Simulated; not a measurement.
**K2NaTaBr6: single points about a listed cell**

How do energy, forces, pressure and gap of K2NaTaBr6 change under distortions that keep the symmetry? Each case is one self-consistent run.

Method: DFT PBE, scalar-relativistic, plane waves, PAW.

1 further run of the same task is left out (for a known fault of the program).

### 1 The structure to begin with

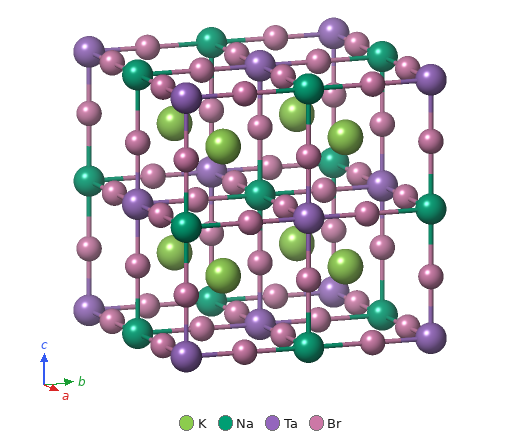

Start, viewed slightly off an axis; potassium green, sodium teal, tantalum purple, bromine pink. Atoms on the faces are drawn again on the opposite ones. The cell drawn here is the conventional one.

As a file:

```
K Na Ta Br
1.0
     0.00000    5.51478    5.51478
     5.51478    0.00000    5.51478
     5.51478    5.51478    0.00000
K Na Ta Br
2 1 1 6
Direct
  0.75000 0.75000 0.75000
  0.25000 0.25000 0.25000
  0.50000 0.50000 0.50000
  0.00000 0.00000 0.00000
  0.76168 0.23832 0.23832
  0.23832 0.23832 0.76168
  0.23832 0.76168 0.76168
  0.23832 0.76168 0.23832
  0.76168 0.23832 0.76168
  0.76168 0.76168 0.23832
```

The structure comes from the Materials Project (structure only).

### 2 A change within the space group

What differs from the listed cell: strain xx, yy, zz, yz, xz, xy = -3.5, -3.5, -3.5, +0.0, +0.0, +0.0 %; atoms moved by 0.06 Å root mean square, at most 0.08 Å.

input.yaml reads:

```yaml
crystal:
  lattice:
    - [0.0, 5.3209374127, 5.3209374127]
    - [5.3209374127, 0.0, 5.3209374127]
    - [5.3209374127, 5.3209374127, 0.0]
  atoms:
    - { symbol: K, position: [0.75, 0.75, 0.75] }
    - { symbol: K, position: [0.25, 0.25, 0.25] }
    - { symbol: Na, position: [0.5, 0.5, 0.5] }
    - { symbol: Ta, position: [0.0, 0.0, 0.0], spin: 1.0 }
    - { symbol: Br, position: [0.7687049129, 0.2312950871, 0.2312950871] }
    - { symbol: Br, position: [0.2312950871, 0.2312950871, 0.7687049129] }
    - { symbol: Br, position: [0.2312950871, 0.7687049129, 0.7687049129] }
    - { symbol: Br, position: [0.2312950871, 0.7687049129, 0.2312950871] }
    - { symbol: Br, position: [0.7687049129, 0.2312950871, 0.7687049129] }
    - { symbol: Br, position: [0.7687049129, 0.7687049129, 0.2312950871] }
basis:
  ecutwfc: 420
kpoints:
  mp_grid: { grid: [6, 6, 6] }
hamiltonian:
  xc: pbe
scf:
  occupations: { method: gaussian, width: 0.1 }
output:
  forces: true
  stress: true
  eigenvalues: true
  populations: true
magnetization:
  spin_polarized: true
```

Command:

```sh
dft run input.yaml --threads 2 --pin off --max-ram 2662MiB --backend cpu --events-out ev --progress --plain --runs-dir out
```

The log of the run (excerpt; [...] marks lines left out):

```text
Warning: RAYON_NUM_THREADS=2 ignored (pool sized by the plan → 2); use --threads N
[...]
Pseudopotentials: kind: paw
Pseudopotential: K, paw, valence charge 9, recommended cutoff 420 eV (normal), K.paw
Pseudopotential: Na, paw, valence charge 9, recommended cutoff 420 eV (normal), Na.paw
Pseudopotential: Ta, paw, valence charge 13, recommended cutoff 420 eV (normal), Ta.paw
Pseudopotential: Br, paw, valence charge 7, recommended cutoff 420 eV (normal), Br.paw
Functional definition: PBE
[...]
Crystal: 10 atoms, lattice volume = 301.297 Å³
Basis set: ecut = 420 eV, 5961 PW (Γ), exchange–correlation on 108×108×108 points (8 copies of the dense FFT grid, shifted against one another)
Bands: 52, of which v1, the nominal top of the filled ones, is band 41 counted from 1 (40 counted from 0)
Symmetry: 48 space group operations
Space group: Fm-3m (ITA 225), of the structure as read, at distance tolerance 6.7e-5 Å
Magnetic group: BNS 225.116 (UNI 1618), of the structure as read, at distance tolerance 6.7e-5 Å
k-points: 16 of 216
[...]
Starting moments: Σ|m| = 1 μB on 1 of 10 sites
[...]
SCF iter   1: F=—  HF=-31207.138811 eV  |F-HF|=—  |Δ(HF+E_count)|=         —  Δρ=2.41e-2 (↑2.41e-2 ↓1.93e-2)  dr2=7.27e0  dr2_m=1.86e-1  M=2.000 μB ∫|m|=2.048 μB  β_m=0.30  ethr=3.10e-3  ⟨swp⟩=12.0  Hψ=8962  notcnv=0  defer=17
[...]
SCF converged after 11 iterations
Magnetization: 2.0000 μB (42.0000 up, 40.0000 down)
Absolute magnetization: 2.1558 μB (∫|ρ↑−ρ↓|, with the PAW one-centre terms)
Spin contamination: 0.0097 ħ² per cell (⟨S²⟩ above its minimum at these occupations)
[...]
Free energy (F): -31204.738128 eV
[...]
E sigma→0 (E₀):  -31204.726422 eV
Entropy (-TS):   -0.023412 eV (-2.341 meV/atom)
Fermi energy:    6.179094 eV
[...]
--- Forces (eV/Å), atoms counted from 1 ---
  atom   1  K      0.00000000     0.00000000     0.00000000
  atom   2  K      0.00000000    -0.00000000     0.00000000
  atom   3  Na     0.00000000    -0.00000000     0.00000000
  atom   4  Ta    -0.00000000     0.00000000    -0.00000000
  atom   5  Br     1.98849069    -0.00000000    -0.00000000
  atom   6  Br     0.00000000    -0.00000000     1.98849069
  atom   7  Br    -1.98849069     0.00000000    -0.00000000
  atom   8  Br     0.00000000     1.98849069    -0.00000000
[...]
--- Stress (GPa, compression-positive) ---
        5.729657      -0.000000       0.000000
        0.000000       5.729657       0.000000
        0.000000       0.000000       5.729657
  P = ⅓ Tr σ = 5.7297 GPa (57.297 kbar)
--- Band table (eV; the first three rows and the last of 32) ---
[...]
--- Löwdin populations: 10 sites ---
  site symbol       q [e]    m [muB]
     0      K      8.3017     0.0436
     1      K      8.3017     0.0436
     2     Na      8.3666    -0.0005
     3     Ta     12.6351     1.6457
     4     Br      7.3401     0.0235
     5     Br      7.3401     0.0235
     6     Br      7.3401     0.0235
     7     Br      7.3401     0.0235
     8     Br      7.3401     0.0235
     9     Br      7.3401     0.0235
  spilling = 0.004320 (of n_electrons = 82.000000)
```

Run time: 52 s. Hardware: 2 threads of an x86-64 CPU, shared host; peak memory 0.87 GiB.

Per atom:

```
atom  moment in the atom's sphere (μB)  Löwdin electrons
  K1                              0.01              8.30
  K2                              0.01              8.30
 Na3                              0.00              8.37
 Ta4                              0.97             12.64
 Br5                              0.01              7.34
 Br6                              0.01              7.34
 Br7                              0.01              7.34
 Br8                              0.01              7.34
 Br9                              0.01              7.34
Br10                              0.01              7.34
```

The Löwdin counts miss 0.35 of the 82 electrons, which the atomic orbitals do not span, so they are no charges.

### 3 Changed: ecutrho_ratio 12

Edit input.yaml of step 2 so:

```diff
@@ -18,2 +18,3 @@
   ecutwfc: 420
+  ecutrho_ratio: 12
 kpoints:
@@ -26,5 +27,4 @@
   forces: true
+  eigenvalues: true
   stress: true
-  eigenvalues: true
-  populations: true
 magnetization:
```

Command:

```sh
dft run input.yaml --threads 2 --pin off --max-ram 2662MiB --backend cpu --events-out ev --progress --plain --runs-dir out
```

The log of the run:

```text
Warning: RAYON_NUM_THREADS=2 ignored (pool sized by the plan → 2); use --threads N
Engine: dft, x86_64-unknown-linux-gnu
[... 6 set-up lines as earlier in the session ...]
  parameter kappa = 0.804
  parameter beta = 0.06672455060314922
  exchange = pbe_x(kappa = kappa, mu = beta*pi^2/3)
  correlation = pbe_c(beta = beta)
Crystal: 10 atoms, lattice volume = 301.297 Å³
Basis set: ecut = 420 eV, 5961 PW (Γ), exchange–correlation on 180×180×180 points (8 copies of the dense FFT grid, shifted against one another)
Bands: 52, of which v1, the nominal top of the filled ones, is band 41 counted from 1 (40 counted from 0)
[... 2 set-up lines as earlier in the session ...]
Magnetic group: BNS 225.116 (UNI 1618), of the structure as read, at distance tolerance 6.7e-5 Å
k-points: 16 of 216
Non-local potential: K, projectors of the file, l = 0: 3, l = 1: 2, l = 2: 2
Non-local potential: Na, projectors of the file, l = 0: 3, l = 1: 2, l = 2: 1
Non-local potential: Ta, projectors of the file, l = 0: 3, l = 1: 2, l = 2: 2, l = 3: 1
Non-local potential: Br, projectors of the file, l = 0: 2, l = 1: 2, l = 2: 2
PAW form: soft (Blöchl's): semilocal exchange-correlation on the pseudo side does not see the compensation charge
PAW one-centre angular grid: K, 110 points (default); XC on 64 Gauss nodes
PAW one-centre angular grid: Na, 110 points (default); XC on 64 Gauss nodes
PAW one-centre angular grid: Ta, 590 points (default); XC on 64 Gauss nodes
PAW one-centre angular grid: Br, 110 points (default); XC on 64 Gauss nodes
Initial density: superposition of atomic densities (chi_scale 0.1, normalization cell, long waves kept (reshape's long-wave potential 0.01 eV rms))
Starting moments: Σ|m| = 1 μB on 1 of 10 sites
Initial wavefunctions: pseudopotential atomic-orbital guess
Functional: x = pbe(κ = 0.804, μ = 0.2195149727645171), c = pbe(β = 0.06672455060314922)
SCF iter   1: F=—  HF=-31207.138865 eV  |F-HF|=—  |Δ(HF+E_count)|=         —  Δρ=2.41e-2 (↑2.41e-2 ↓1.93e-2)  dr2=7.27e0  dr2_m=1.86e-1  M=2.000 μB ∫|m|=2.048 μB  β_m=0.30  ethr=3.10e-3  ⟨swp⟩=12.0  Hψ=8943  notcnv=0  defer=17
Mixer restart at iter 1: flushing history
preconditioner: auto → Kerker (q_TF=auto, 2.196 Å⁻¹)  [metal: Δε(μ)=0.061 eV  Ē_g=6.827 eV  σ=0.100 eV  W_gap=0.33  n_scr=58 (ndim 8)  ℏωp=13.2 eV  f_vac=0.000  D(μ)=4.34/eV (n_scr^D=14)]
spin=Collinear: Kerker preconditioning applied to the charge; magnetization (m = ρ↑ − ρ↓) channel mixes plain (no charge-response kernel on spin).
SCF iter   2: F=—  HF=-31206.194965 eV  |F-HF|=—  |Δ(HF+E_count)|=   9.44e-1  Δρ=1.64e-2 (↑1.64e-2 ↓1.32e-2)  dr2=3.93e0  dr2_m=8.58e-2  M=2.000 μB ∫|m|=2.069 μB  β_m=0.65  ethr=3.10e-3  ⟨swp⟩=3.0  Hψ=3385  notcnv=0  defer=147
SCF iter   3: F=—  HF=-31204.772793 eV  |F-HF|=—  |Δ(HF+E_count)|=    1.42e0  Δρ=3.08e-3 (↑3.08e-3 ↓3.06e-3)  dr2=2.28e-1  dr2_m=6.58e-4  M=2.000 μB ∫|m|=2.141 μB  β_m=0.82  ethr=3.10e-3  ⟨swp⟩=4.7  Hψ=3440  notcnv=0  defer=148
SCF iter   4: F=—  HF=-31204.748811 eV  |F-HF|=—  |Δ(HF+E_count)|=   2.40e-2  Δρ=1.32e-3 (↑1.31e-3 ↓1.32e-3)  dr2=5.49e-2  dr2_m=4.94e-6  M=2.000 μB ∫|m|=2.154 μB  β_m=0.91  ethr=2.78e-4  ⟨swp⟩=4.1  Hψ=3159  notcnv=0  defer=173
SCF iter   5: F=—  HF=-31204.734653 eV  |F-HF|=—  |Δ(HF+E_count)|=   1.42e-2  Δρ=5.41e-4 (↑5.41e-4 ↓4.41e-4)  dr2=4.74e-3  dr2_m=4.75e-5  M=2.000 μB ∫|m|=2.158 μB  β_m=0.93  ethr=6.69e-5  ⟨swp⟩=2.1  Hψ=2502  notcnv=0  defer=173
SCF iter   6: F=—  HF=-31204.737790 eV  |F-HF|=—  |Δ(HF+E_count)|=   3.14e-3  Δρ=1.86e-4 (↑1.79e-4 ↓1.86e-4)  dr2=8.54e-4  dr2_m=2.89e-6  M=2.000 μB ∫|m|=2.158 μB  β_m=0.97  ethr=5.79e-6  ⟨swp⟩=2.0  Hψ=2837  notcnv=0  defer=173
SCF iter   7: F=—  HF=-31204.738099 eV  |F-HF|=—  |Δ(HF+E_count)|=   3.09e-4  Δρ=7.84e-5 (↑7.84e-5 ↓6.21e-5)  dr2=1.11e-4  dr2_m=7.70e-7  M=2.000 μB ∫|m|=2.156 μB  β_m=0.98  ethr=1.04e-6  ⟨swp⟩=2.2  Hψ=2819  notcnv=0  defer=173
SCF iter   8: F=—  HF=-31204.738128 eV  |F-HF|=—  |Δ(HF+E_count)|=   2.90e-5  Δρ=2.44e-5 (↑2.31e-5 ↓2.44e-5)  dr2=2.57e-5  dr2_m=6.78e-8  M=2.000 μB ∫|m|=2.157 μB  β_m=0.99  ethr=1.35e-7  ⟨swp⟩=2.0  Hψ=2800  notcnv=0  defer=173
SCF iter   9: F=—  HF=-31204.738123 eV  |F-HF|=—  |Δ(HF+E_count)|=   5.33e-6  Δρ=9.51e-6 (↑9.46e-6 ↓9.51e-6)  dr2=4.78e-6  dr2_m=2.49e-9  M=2.000 μB ∫|m|=2.157 μB  β_m=1.00  ethr=3.13e-8  ⟨swp⟩=2.0  Hψ=2646  notcnv=0  defer=173
SCF iter  10: F=—  HF=-31204.738121 eV  |F-HF|=—  |Δ(HF+E_count)|=   1.71e-6  Δρ=4.17e-6 (↑4.17e-6 ↓3.88e-6)  dr2=5.34e-7  dr2_m=7.97e-10  M=2.000 μB ∫|m|=2.157 μB  β_m=1.00  ethr=5.83e-9  ⟨swp⟩=2.0  Hψ=2236  notcnv=0  defer=173
SCF iter  11: F=-31204.738122 eV  HF=-31204.738121 eV  |F-HF|=6.91e-8  |Δ(HF+E_count)|=   2.54e-7  Δρ=1.35e-6 (↑1.35e-6 ↓1.29e-6)  dr2=3.80e-8  dr2_m=8.12e-11  M=2.000 μB ∫|m|=2.157 μB  ethr=1.22e-10  ⟨swp⟩=16.6  Hψ=10237  notcnv=0
SCF 1 converged in 11 iterations: F = -31204.738122 eV  dr2 = 3.80e-8
SCF converged after 11 iterations
Magnetization: 2.0000 μB (42.0000 up, 40.0000 down)
Absolute magnetization: 2.1560 μB (∫|ρ↑−ρ↓|, with the PAW one-centre terms)
Spin contamination: 0.0097 ħ² per cell (⟨S²⟩ above its minimum at these occupations)
Per-site moments (μB) at R_I (Å): [(0.012560299272709111, 1.554189782835562), (0.012560299272709163, 1.5541897828355618), (4.4019766357329524e-5, 1.1795536698213713), (0.9651143208004848, 1.0153330129173785), (0.012912197258807295, 1.0153330129173785), (0.012912197258807198, 1.0153330129173785), (0.012912197258807297, 1.0153330129173788), (0.012912197258807028, 1.0153330129173785), (0.012912197258807214, 1.0153330129173788), (0.012912197258807205, 1.0153330129173788)]
Free energy (F): -31204.738122 eV
Harris-Foulkes:  -31204.738121 eV  (|F-HF|=6.91e-8)
Internal energy: -31204.714710 eV  (E = F + TS)
E sigma→0 (E₀):  -31204.726416 eV
Entropy (-TS):   -0.023412 eV (-2.341 meV/atom)
Fermi energy:    6.179090 eV
--- Per-component energies (eV) ---
  E_band       = -790.270548
  E_kinetic    = 1811.870828
  E_local      = -5454.964374  (includes V_loc(G=0)·N_el)
  E_nonlocal   = 579.375011
  E_hartree    = 1884.037570
  E_xc         = -2121.489299
  E_vxc        = -1213.898436  (∫ρ·V_xc dr)
  E_paw        = -23704.050566  (= ΣΔE_a)
  E_vpaw       = -280.731967  (= ΣTr[D̂ρ^β])
  E_aug_tail   = -0.000002  (compensation charges beyond the density's cutoff)
  E_ewald      = -4199.493879
  E_smearing   = -0.023412  (= −TS)
  E_closure    = -0.000000  (closes the sum)
  Σ components = -31204.738122   (vs F -31204.738122, Δ=0.00e0)
--- Forces (eV/Å), atoms counted from 1 ---
  atom   1  K     -0.00000000     0.00000000     0.00000000
  atom   2  K     -0.00000000     0.00000000     0.00000000
  atom   3  Na     0.00000000    -0.00000000     0.00000000
  atom   4  Ta    -0.00000000     0.00000000    -0.00000000
  atom   5  Br     1.98849400    -0.00000000     0.00000000
  atom   6  Br    -0.00000000     0.00000000     1.98849400
  atom   7  Br    -1.98849400     0.00000000     0.00000000
  atom   8  Br     0.00000000     1.98849400     0.00000000
  atom   9  Br    -0.00000000    -1.98849400     0.00000000
  atom  10  Br     0.00000000    -0.00000000    -1.98849400
  max |Σ_I F_I| component: 6.66e-16 eV/Å
--- Stress (GPa, compression-positive) ---
        5.729636       0.000000       0.000000
        0.000000       5.729636      -0.000000
       -0.000000       0.000000       5.729636
  P = ⅓ Tr σ = 5.7296 GPa (57.296 kbar)
--- Band table (eV; the first three rows and the last of 32) ---
  k-point 0 ↑: bands = ["-62.9083", "-47.2908", "-29.7020", "-29.7020", "-29.7020", "-25.7682", "-25.7675", "-19.2150", "-19.2150", "-19.2150", "-10.9958", "-10.2367", "-10.2367", "-10.2115", "-10.2115", "-10.2115", "-9.2468", "-9.2468", "-9.2468", "-9.2371", "-9.2371", "-9.2371", "-1.4089", "0.0863", "0.0863", "0.0863", "0.3968", "0.3968", "0.3968", "0.4096", "0.4096", "2.1412", "2.1412", "2.1412", "2.6089", "2.6089", "2.6089", "3.0423", "3.0423", "3.0423", "5.7698", "5.7698", "5.7698", "7.2163", "8.3132", "8.4787", "9.1455", "9.1455", "9.5429", "9.5429", "9.5429", "9.7223"]
  k-point 1 ↑: bands = ["-62.9083", "-47.2908", "-29.7020", "-29.7020", "-29.7020", "-25.7681", "-25.7676", "-19.2150", "-19.2150", "-19.2150", "-10.9776", "-10.2533", "-10.2533", "-10.2456", "-10.1980", "-10.1980", "-9.2441", "-9.2441", "-9.2381", "-9.2355", "-9.2355", "-9.2330", "-1.3095", "0.0987", "0.1265", "0.1265", "0.2554", "0.2554", "0.3473", "0.6094", "0.6094", "2.0355", "2.0355", "2.1804", "2.3261", "2.5782", "2.5782", "2.9444", "2.9444", "2.9878", "5.8163", "5.8692", "5.8692", "7.5105", "8.5070", "8.7440", "9.2859", "9.2859", "9.3309", "9.3309", "9.6188", "10.1090"]
  k-point 2 ↑: bands = ["-62.9083", "-47.2908", "-29.7020", "-29.7020", "-29.7020", "-25.7680", "-25.7677", "-19.2150", "-19.2150", "-19.2150", "-10.9360", "-10.3175", "-10.2730", "-10.2730", "-10.1845", "-10.1845", "-9.2384", "-9.2384", "-9.2325", "-9.2325", "-9.2247", "-9.2222", "-1.0802", "0.1108", "0.1108", "0.1313", "0.2547", "0.3049", "0.3049", "0.7971", "0.7971", "1.7777", "1.8055", "1.8055", "2.2791", "2.5460", "2.5460", "2.7352", "2.7352", "2.8589", "5.8674", "6.0438", "6.0438", "8.2210", "8.9404", "9.1198", "9.1198", "9.3308", "9.8015", "9.8015", "9.9104", "10.4782"]
  k-point 15 ↓: bands = ["-62.3273", "-47.2910", "-28.8879", "-28.8879", "-28.8879", "-25.7628", "-25.7627", "-19.2155", "-19.2155", "-19.2155", "-10.8402", "-10.3622", "-10.2318", "-10.2147", "-10.2069", "-10.1762", "-9.2294", "-9.2284", "-9.2247", "-9.2143", "-9.2097", "-9.2010", "-0.5618", "-0.1045", "0.2699", "0.4283", "0.5483", "0.7568", "0.7873", "0.8576", "0.9172", "1.7301", "1.7576", "1.8937", "1.9750", "2.2948", "2.3108", "2.3244", "2.5678", "2.9157", "6.9309", "7.3240", "7.5493", "8.2177", "9.6111", "9.6307", "9.6678", "9.9487", "10.3260", "10.5548", "10.8237", "10.8474"]
```

Run time: 57 s. Hardware: 2 threads of an x86-64 CPU, shared host; peak memory 1.6 GiB.

```
    run     ending  energy change  pressure (GPa)  gap (eV)  abs. moment (μB)  force (eV/Å)  cycles  time
 step 2  converged              0             5.7      0.00              2.16          1.99      11  52 s
variant  converged   0.0 meV/atom             5.7      0.00              2.16          1.99      11  57 s
```

Changing the numerical grids leaves the energy as it was (0.0 meV/atom).

### 4 A distortion that keeps the symmetry

What differs from the listed cell: strain xx, yy, zz, yz, xz, xy = -1.6, -1.6, -1.6, +0.0, +0.0, +0.0 %; atoms moved by 0.25 Å root mean square, at most 0.32 Å.

input.yaml reads:

```yaml
crystal:
  lattice:
    - [0.0, 5.4283653661, 5.4283653661]
    - [5.4283653661, 0.0, 5.4283653661]
    - [5.4283653661, 5.4283653661, 0.0]
  atoms:
    - { symbol: K, position: [0.75, 0.75, 0.75] }
    - { symbol: K, position: [0.25, 0.25, 0.25] }
    - { symbol: Na, position: [0.5, 0.5, 0.5] }
    - { symbol: Ta, position: [0.0, 0.0, 0.0], spin: 1.0 }
    - { symbol: Br, position: [0.7909441369, 0.2090558631, 0.2090558631] }
    - { symbol: Br, position: [0.2090558631, 0.2090558631, 0.7909441369] }
    - { symbol: Br, position: [0.2090558631, 0.7909441369, 0.7909441369] }
    - { symbol: Br, position: [0.2090558631, 0.7909441369, 0.2090558631] }
    - { symbol: Br, position: [0.7909441369, 0.2090558631, 0.7909441369] }
    - { symbol: Br, position: [0.7909441369, 0.7909441369, 0.2090558631] }
basis:
  ecutwfc: 420
kpoints:
  mp_grid: { grid: [6, 6, 6] }
hamiltonian:
  xc: pbe
scf:
  occupations: { method: gaussian, width: 0.1 }
output:
  forces: true
  stress: true
  eigenvalues: true
  populations: true
magnetization:
  spin_polarized: true
```

Command:

```sh
dft run input.yaml --threads 2 --pin off --max-ram 2662MiB --backend cpu --events-out ev --progress --plain --runs-dir out
```

The log of the run (excerpt; [...] marks lines left out):

```text
Warning: RAYON_NUM_THREADS=2 ignored (pool sized by the plan → 2); use --threads N
[...]
[... 6 set-up lines as earlier in the session ...]
[...]
Crystal: 10 atoms, lattice volume = 319.917 Å³
Basis set: ecut = 420 eV, 6231 PW (Γ), exchange–correlation on 108×108×108 points (8 copies of the dense FFT grid, shifted against one another)
Bands: 52, of which v1, the nominal top of the filled ones, is band 41 counted from 1 (40 counted from 0)
[... 1 set-up line as earlier in the session ...]
[...]
  atom   4  Ta     0.00000000    -0.00000000     0.00000000
  atom   5  Br     7.03990907    -0.00000000    -0.00000000
  atom   6  Br     0.00000000     0.00000000     7.03990907
  atom   7  Br    -7.03990907     0.00000000    -0.00000000
  atom   8  Br     0.00000000     7.03990907     0.00000000
[...]
--- Stress (GPa, compression-positive) ---
       14.300067      -0.000000       0.000000
       -0.000000      14.300067      -0.000000
       -0.000000      -0.000000      14.300067
  P = ⅓ Tr σ = 14.3001 GPa (143.001 kbar)
--- Band table (eV; the first three rows and the last of 32) ---
[...]
--- Löwdin populations: 10 sites ---
  site symbol       q [e]    m [muB]
     0      K      8.3469     0.1093
     1      K      8.3469     0.1093
     2     Na      8.3153     0.0010
     3     Ta     12.9497     1.3213
     4     Br      7.2615     0.0417
     5     Br      7.2615     0.0417
     6     Br      7.2615     0.0417
     7     Br      7.2615     0.0417
     8     Br      7.2615     0.0417
     9     Br      7.2615     0.0417
  spilling = 0.005757 (of n_electrons = 82.000000)
```

Wall time 56 s (2 threads of an x86-64 CPU, shared host); peak memory 0.9 GiB.

Per atom:

```
atom  moment in the atom's sphere (μB)  Löwdin electrons
  K1                              0.03              8.35
  K2                              0.03              8.35
 Na3                              0.00              8.32
 Ta4                              0.70             12.95
 Br5                              0.02              7.26
 Br6                              0.02              7.26
 Br7                              0.02              7.26
 Br8                              0.02              7.26
 Br9                              0.02              7.26
Br10                              0.02              7.26
```

The Löwdin counts miss 0.47 of the 82 electrons, which the atomic orbitals do not span, so they are no charges.

### 5 Summary of results

```
step                                  case  energy (meV/atom)  pressure (GPa)  largest force (eV/Å)  gap on the mesh (eV)
   2       a change within the space group               +0.0             5.7                  1.99                  0.00
   4  a distortion that keeps the symmetry             +501.5            14.3                  7.04                  0.00
```

Energies are counted from step 2, with the smearing taken to zero. A gap of 0.00 means none on the mesh at this level.

Among the distorted cells of the listed formula and level the largest force, 7.04 eV/Å, comes in step 4, shared by 6 atoms. The distorted cells of the listed formula and level show no gap on the mesh. Spin-orbit coupling is left out for Ta.
